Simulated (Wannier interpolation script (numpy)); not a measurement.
# How RuSi turns charge current into spin current

RuSi (space group Pm3̄m, No. 221); a = 2.916 Å. The run is a PBE calculation with spin–orbit coupling in Quantum ESPRESSO; Wannier functions (5 × 5 × 5 k-points) carry it to the 110 × 110 × 110 points of the sum, with Fermi occupations at 300 K. Here σ^z_xy means spin along z carried along x by a field along y, in units of (ħ/e) S/cm; papers that use ħ/2e print twice the number. In this cubic crystal one number holds for every such set of perpendicular axes, up to the sign.

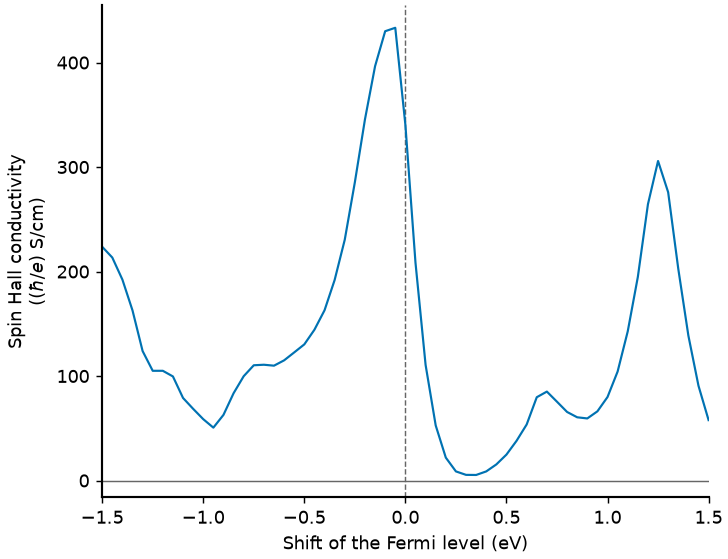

The spin Hall conductivity of the neutral crystal, at zero shift, is 340 (ħ/e) S/cm. A shift by up to 0.1 eV either way takes it anywhere between 111 and 433 (ħ/e) S/cm. It keeps its sign over the range shown. Other potentials or Wannier functions can move such values by a tenth or more. Small kinks in the curve can come from the finite mesh. Shifting the Fermi level leaves the bands as they are, which real doping does only roughly. Only the intrinsic part is computed, which comes from the bands of the perfect crystal; scattering at impurities adds to it in experiment. Whether RuSi takes this structure at room conditions isn't tested here.

Wall times in the study that this comes from, which may hold more runs than are used here (PBE, spin-orbit, SiRu, 2 atoms, cutoff 966 eV), on shared hosts:

| program | run | k-mesh | hardware | wall time |
| --- | --- | --- | --- | --- |
| Quantum ESPRESSO's pw.x | SCF | 7×7×7 | 4 MPI ranks of Arm Neoverse V2 | 7.1 s |
| Quantum ESPRESSO's pw.x | states at fixed density | 5×5×5 | 4 MPI ranks of Arm Neoverse V2 | 75 s |
| Wannier interpolation script | sums over meshes up to 110×110×110 | 5×5×5 | 4 threads of Arm Neoverse V2 | 34 s |

Each time is that of one step. Some steps read the files of earlier runs, which need not all be listed here.
